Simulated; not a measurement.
## CH$_{7}$BN$_{2}$OSi: molecular dynamics (part 1 of 3)

- system: CH$_{7}$BN$_{2}$OSi
- method: RKS PBE-d3bj/6-31G*

The geometry comes from this level: PBE0-D4/def2-TZVP. Figures and captions count atoms from 1; the log counts them from 0 in places.

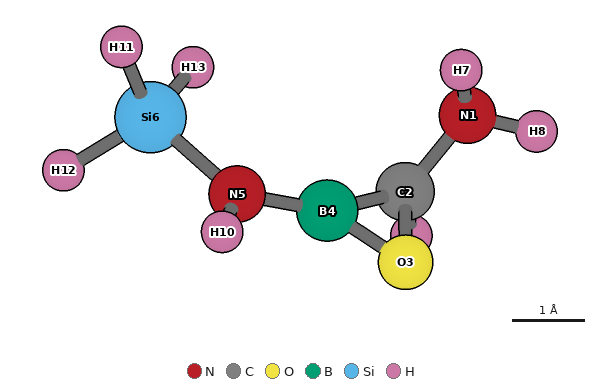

Figure 1. The structure as given in the input (ball-and-stick view, seen at a tilt; atoms are numbered from 1 in the order of the input).

**Summary**

| quantity | value |
| --- | --- |
| outcome | finished |
| mean temperature over the second half | 273 K |
| trajectory | 30 steps, 15 fs |
| ensemble | nvt_nose_hoover |
| temperature in the input | 500 K |
| time step | 0.5 fs |
| potential energy (last step) | −14720.2761 eV |
| mean-field energy (last step) | −14720.0110 eV |
| dispersion energy (last step) | −0.2652 eV |
| SCF solution under orbital rotations (last step) | stable |
| largest force (length of the vector) (last step) | 1.954 eV/Å |
| dipole moment (last step) | 0.96 D |
| hardware | 4 threads of Arm Neoverse V2, 23 GiB of memory available, shared host |
| wall time | 37 s (CPU time 2.3 min) |
| peak memory | 0.58 GiB |

**Remarks**

So short a trajectory is not equilibrated. The temperature stays far from the 500 K of the thermostat over the second half: the run isn't equilibrated.

**Input file**
```yaml
crystal:
  periodic: [false, false, false]
  atoms:
    - {symbol: N, position_ang: [0.930770, -1.412569, 1.729303]}
    - {symbol: C, position_ang: [-0.276453, -1.120902, 1.125743]}
    - {symbol: O, position_ang: [-1.155227, 0.065122, 1.726571]}
    - {symbol: B, position_ang: [-0.660032, 0.198682, 0.494111]}
    - {symbol: N, position_ang: [-0.619757, 1.146291, -0.536995]}
    - {symbol: Si, position_ang: [0.172797, 0.950467, -2.068995]}
    - {symbol: H, position_ang: [1.589264, -0.651599, 1.777694]}
    - {symbol: H, position_ang: [0.868476, -1.906116, 2.608035]}
    - {symbol: H, position_ang: [-0.929371, -1.983825, 1.038588]}
    - {symbol: H, position_ang: [-1.117033, 2.008766, -0.358511]}
    - {symbol: H, position_ang: [1.139558, 2.056585, -2.301349]}
    - {symbol: H, position_ang: [-0.804667, 0.963703, -3.189646]}
    - {symbol: H, position_ang: [0.882176, -0.349305, -2.029851]}
basis:
  gaussian: {orbitals: "6-31G*"}
hamiltonian: {xc: {name: PBE}, dispersion: d3bj}
md: {timestep: 0.5 fs, n_steps: 30, ensemble: nvt_nose_hoover, temperature: 500, initial_velocities: maxwell_boltzmann, seed: 934}
```

Launched with:
```bash
dft run in.yaml --threads 4 --pin off --events-out ev --progress --plain --max-ram 10444MiB
```

**The program's output**
```
Functional definition: PBE
  name "PBE"
  cite "Perdew, Burke & Ernzerhof, Phys. Rev. Lett. 77, 3865 (1996) doi:10.1103/PhysRevLett.77.3865"
  parent pbe
  parameter kappa = 0.804
  parameter beta = 0.06672455060314922
  exchange = pbe_x(kappa = kappa, mu = beta*pi^2/3)
  correlation = pbe_c(beta = beta)
1317 factors; their error is unknown
mean field evaluation 1: about -14707.4766 eV, gradient 8.0e1 eV
mean field evaluation 2: about -14678.1680 eV, gradient 1.4e2 eV
mean field evaluation 4: about -14719.6736 eV, gradient 1.8e1 eV
mean field evaluation 8: about -14720.3231 eV, gradient 2.8e-1 eV
mean field evaluation 16: about -14720.2290 eV, gradient 1.2e-3 eV
mean field -14720.22898042 eV, -540.9584373010 hartree, gradient 9.1e-6 eV, S^2 0.000000; 0 other end points of the search recorded, 0 dependent functions left out
the calculation of the forces begins
reference -14720.22901592 eV, -540.9584386056 hartree; 27, 27 occupied and 81, 81 virtual orbitals, 1317 factors
md step     0: t =     0.00 fs  T =   500.0 K  F+E_penalty+E_count = -14720.49136853 eV  E_kin = 0.710930 eV  conserved = -14719.78043854 eV  (32 SCF iters)
these checks for a lower state are left out or cut short: starts, cluster_reference, orbital_swaps, neighbouring_geometries, increment
1317 factors; their error is unknown
mean field -14720.21138788 eV, -540.9577907870 hartree, gradient 8.9e-6 eV, S^2 0.000000; 0 other end points of the search recorded, 0 dependent functions left out
the calculation of the forces begins
reference -14720.21142340 eV, -540.9577920924 hartree; 27, 27 occupied and 81, 81 virtual orbitals, 1317 factors
md step     1: t =     0.50 fs  T =   487.9 K  F+E_penalty+E_count = -14720.47386192 eV  E_kin = 0.693780 eV  conserved = -14719.78008171 eV  (33 SCF iters)
[... from here on the SCF iterations and repeated set-up lines of each step are left out, up to the last step ...]
md step     2: t =     1.00 fs  T =   456.3 K  F+E_penalty+E_count = -14720.42779419 eV  E_kin = 0.648755 eV  conserved = -14719.77904081 eV  (33 SCF iters)
md step     3: t =     1.50 fs  T =   415.7 K  F+E_penalty+E_count = -14720.36892282 eV  E_kin = 0.591030 eV  conserved = -14719.77789805 eV  (33 SCF iters)
md step     4: t =     2.00 fs  T =   378.0 K  F+E_penalty+E_count = -14720.31463652 eV  E_kin = 0.537398 eV  conserved = -14719.77725128 eV  (33 SCF iters)
md step     5: t =     2.50 fs  T =   350.1 K  F+E_penalty+E_count = -14720.27509291 eV  E_kin = 0.497852 eV  conserved = -14719.77726744 eV  (33 SCF iters)
md step     6: t =     3.00 fs  T =   332.6 K  F+E_penalty+E_count = -14720.25050020 eV  E_kin = 0.472888 eV  conserved = -14719.77765890 eV  (33 SCF iters)
md step     7: t =     3.50 fs  T =   321.4 K  F+E_penalty+E_count = -14720.23503451 eV  E_kin = 0.457056 eV  conserved = -14719.77805184 eV  (33 SCF iters)
md step     8: t =     4.00 fs  T =   312.4 K  F+E_penalty+E_count = -14720.22233916 eV  E_kin = 0.444163 eV  conserved = -14719.77828416 eV  (33 SCF iters)
md step     9: t =     4.50 fs  T =   302.4 K  F+E_penalty+E_count = -14720.20824665 eV  E_kin = 0.430003 eV  conserved = -14719.77839277 eV  (33 SCF iters)
md step    10: t =     5.00 fs  T =   290.0 K  F+E_penalty+E_count = -14720.19060037 eV  E_kin = 0.412350 eV  conserved = -14719.77844792 eV  (33 SCF iters)
md step    11: t =     5.50 fs  T =   274.4 K  F+E_penalty+E_count = -14720.16841615 eV  E_kin = 0.390227 eV  conserved = -14719.77844054 eV  (33 SCF iters)
md step    12: t =     6.00 fs  T =   256.0 K  F+E_penalty+E_count = -14720.14203084 eV  E_kin = 0.364050 eV  conserved = -14719.77829261 eV  (33 SCF iters)
md step    13: t =     6.50 fs  T =   236.7 K  F+E_penalty+E_count = -14720.11413565 eV  E_kin = 0.336555 eV  conserved = -14719.77795627 eV  (33 SCF iters)
md step    14: t =     7.00 fs  T =   220.3 K  F+E_penalty+E_count = -14720.09025788 eV  E_kin = 0.313174 eV  conserved = -14719.77752671 eV  (33 SCF iters)
md step    15: t =     7.50 fs  T =   211.3 K  F+E_penalty+E_count = -14720.07713826 eV  E_kin = 0.300403 eV  conserved = -14719.77725151 eV  (33 SCF iters)
md step    16: t =     8.00 fs  T =   212.5 K  F+E_penalty+E_count = -14720.07897864 eV  E_kin = 0.302195 eV  conserved = -14719.77737990 eV  (33 SCF iters)
md step    17: t =     8.50 fs  T =   222.7 K  F+E_penalty+E_count = -14720.09383662 eV  E_kin = 0.316582 eV  conserved = -14719.77794137 eV  (33 SCF iters)
md step    18: t =     9.00 fs  T =   236.0 K  F+E_penalty+E_count = -14720.11335343 eV  E_kin = 0.335492 eV  conserved = -14719.77865346 eV  (33 SCF iters)
md step    19: t =     9.50 fs  T =   245.4 K  F+E_penalty+E_count = -14720.12708033 eV  E_kin = 0.348929 eV  conserved = -14719.77906309 eV  (31 SCF iters)
md step    20: t =    10.00 fs  T =   247.1 K  F+E_penalty+E_count = -14720.12921494 eV  E_kin = 0.351403 eV  conserved = -14719.77885503 eV  (33 SCF iters)
md step    21: t =    10.50 fs  T =   243.5 K  F+E_penalty+E_count = -14720.12313033 eV  E_kin = 0.346179 eV  conserved = -14719.77813398 eV  (34 SCF iters)
md step    22: t =    11.00 fs  T =   241.6 K  F+E_penalty+E_count = -14720.11964592 eV  E_kin = 0.343557 eV  conserved = -14719.77741806 eV  (33 SCF iters)
md step    23: t =    11.50 fs  T =   248.7 K  F+E_penalty+E_count = -14720.12937185 eV  E_kin = 0.353630 eV  conserved = -14719.77722930 eV  (33 SCF iters)
md step    24: t =    12.00 fs  T =   266.6 K  F+E_penalty+E_count = -14720.15510441 eV  E_kin = 0.379132 eV  conserved = -14719.77763460 eV  (33 SCF iters)
md step    25: t =    12.50 fs  T =   291.4 K  F+E_penalty+E_count = -14720.19071793 eV  E_kin = 0.414317 eV  conserved = -14719.77826197 eV  (33 SCF iters)
md step    26: t =    13.00 fs  T =   316.3 K  F+E_penalty+E_count = -14720.22642925 eV  E_kin = 0.449797 eV  conserved = -14719.77871911 eV  (33 SCF iters)
md step    27: t =    13.50 fs  T =   336.3 K  F+E_penalty+E_count = -14720.25464888 eV  E_kin = 0.478101 eV  conserved = -14719.77888543 eV  (33 SCF iters)
md step    28: t =    14.00 fs  T =   348.7 K  F+E_penalty+E_count = -14720.27211540 eV  E_kin = 0.495867 eV  conserved = -14719.77885762 eV  (33 SCF iters)
md step    29: t =    14.50 fs  T =   353.7 K  F+E_penalty+E_count = -14720.27877945 eV  E_kin = 0.502917 eV  conserved = -14719.77875793 eV  (33 SCF iters)
these checks for a lower state are left out or cut short: starts, cluster_reference, orbital_swaps, neighbouring_geometries, increment
1317 factors; their error is unknown
mean field -14720.01093192 eV, -540.9504241662 hartree, gradient 1.1e-5 eV, S^2 0.000000; 0 other end points of the search recorded, 0 dependent functions left out
the calculation of the forces begins
reference -14720.01096723 eV, -540.9504254640 hartree; 27, 27 occupied and 81, 81 virtual orbitals, 1317 factors
1317 factors; their error is unknown
mean field evaluation 256: about -14720.0109 eV, gradient 2.6e-5 eV
mean field -14720.01093192 eV, -540.9504241662 hartree, gradient 2.6e-5 eV, S^2 0.000000; 1 other end points of the search recorded, 0 dependent functions left out
the calculation of the forces begins
reference -14720.01096723 eV, -540.9504254640 hartree; 27, 27 occupied and 81, 81 virtual orbitals, 1317 factors
md step    30: t =    15.00 fs  T =   352.1 K  F+E_penalty+E_count = -14720.27608675 eV  E_kin = 0.500656 eV  conserved = -14719.77862196 eV  (32 SCF iters)
```

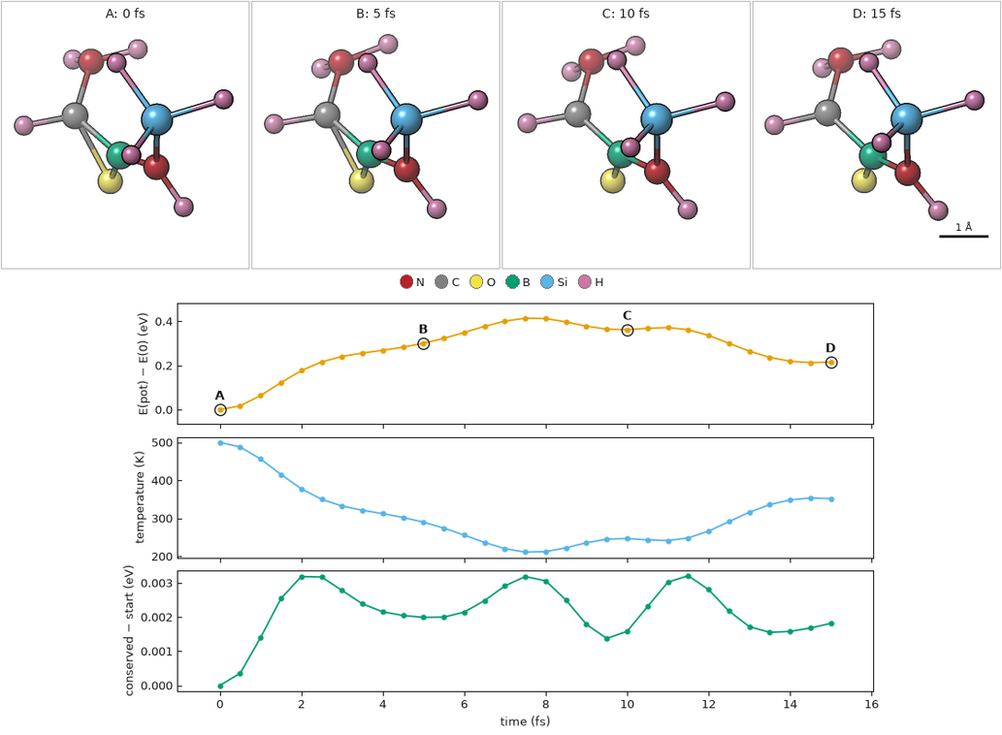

Figure 2. Frames of the molecular dynamics (ball-and-stick, seen at an oblique angle) above the curves, on which the letters mark them. The trajectory kept here has 31 frames over 15 fs. The temperature starts at 500 K, ranges from 211 to 500 K and averages 273 K over the second half. The potential energy ends 0.215 eV above its first value. The conserved quantity stays within 0.0032 eV. After an unweighted best fit of the last frame on the first, the root-mean-square displacement is 0.12 Å, and H12 has moved furthest (0.20 Å).

```
Total energy: -14720.27612207 eV, -540.9601697244 hartree
Atom 0 at     0.939475    -1.459699     1.735031 Å, force     0.867961     1.335014    -0.047975 eV/Å
Atom 1 at    -0.218024    -1.110828     1.027156 Å, force    -0.837865    -1.170869     0.558573 eV/Å
Atom 2 at    -1.118267     0.102264     1.723237 Å, force    -0.025721    -0.084138    -0.313127 eV/Å
Atom 3 at    -0.656758     0.231943     0.456536 Å, force    -0.263339    -0.266956     1.339158 eV/Å
Atom 4 at    -0.731899     1.199806    -0.534508 Å, force     0.245187     0.067737    -1.036818 eV/Å
Atom 5 at     0.175464     0.909938    -2.029274 Å, force    -0.109288     0.554653     0.419619 eV/Å
Atom 6 at     1.610163    -0.626445     1.867540 Å, force    -1.228936    -1.517012    -0.078941 eV/Å
Atom 7 at     0.688287    -1.877374     2.646839 Å, force     0.354261     0.194277    -0.253599 eV/Å
Atom 8 at    -0.933190    -1.992775     0.945465 Å, force     0.801735     0.819654     0.039512 eV/Å
Atom 9 at    -1.148873     2.085437    -0.237296 Å, force     0.006531     0.012535    -0.342914 eV/Å
Atom 10 at     1.131286     2.031806    -2.114229 Å, force     0.389085     0.308963    -0.299523 eV/Å
Atom 11 at    -0.585615     0.851029    -3.311806 Å, force    -0.259286    -0.004915    -0.019535 eV/Å
Atom 12 at     0.911402    -0.359230    -1.841799 Å, force     0.059675    -0.248943     0.035570 eV/Å
Dipole moment:     0.159177     0.113457    -0.041276 e Å
```

**Trajectory as extended XYZ (Å, eV, eV/Å), 31 frames, from step=0 to step=30**
```
13
Properties=species:S:1:pos:R:3:forces:R:3 step=0 time_fs=0.0 energy=-14720.49137 temperature=500.0
N     0.9308   -1.4126    1.7293    0.1471  -0.3986  -0.3754
C    -0.2765   -1.1209    1.1257    0.1882  -0.2455  -0.3013
O    -1.1552    0.0651    1.7266   -0.6929   0.4376   0.8954
B    -0.6600    0.1987    0.4941    0.2031  -0.0631  -0.3352
N    -0.6198    1.1463   -0.5370    0.0332   0.0137  -0.0233
Si    0.1728    0.9505   -2.0690    0.0871  -0.0220  -0.2016
H     1.5893   -0.6516    1.7777    0.3419   0.4269   0.0583
H     0.8685   -1.9061    2.6080   -0.0024  -0.2392   0.5283
H    -0.9294   -1.9838    1.0386   -0.1977  -0.3558  -0.0061
H    -1.1170    2.0088   -0.3585   -0.2802   0.4753   0.1025
H     1.1396    2.0566   -2.3013    0.1941   0.1853  -0.0842
H    -0.8047    0.9637   -3.1896   -0.1444  -0.0074  -0.2448
H     0.8822   -0.3493   -2.0299    0.1230  -0.2072  -0.0127
13
Properties=species:S:1:pos:R:3:forces:R:3 step=1 time_fs=0.5 energy=-14720.47386 temperature=487.9
N     0.9293   -1.4109    1.7266   -0.2735  -1.2070  -0.0100
C    -0.2730   -1.1168    1.1226   -0.1111  -0.6837  -0.3053
O    -1.1532    0.0658    1.7255   -0.6774   0.4191   0.9226
B    -0.6578    0.1960    0.4933    0.0995   0.1813  -0.4300
N    -0.6237    1.1471   -0.5347   -0.1837   0.4377  -0.0433
Si    0.1725    0.9482   -2.0682    0.1990   0.2921  -0.0094
H     1.5889   -0.6736    1.7893    0.8340   1.0654   0.0458
H     0.8467   -1.9029    2.6116    0.0524  -0.1464   0.2885
H    -0.9299   -1.9926    1.0438    0.0238  -0.0216  -0.0171
H    -1.1222    2.0237   -0.3541   -0.0057  -0.0297   0.0200
H     1.1442    2.0660   -2.2874    0.0853   0.0485  -0.0857
H    -0.7918    0.9596   -3.1886   -0.2498  -0.0019  -0.3642
H     0.8795   -0.3426   -2.0220    0.2071  -0.3538  -0.0119
```
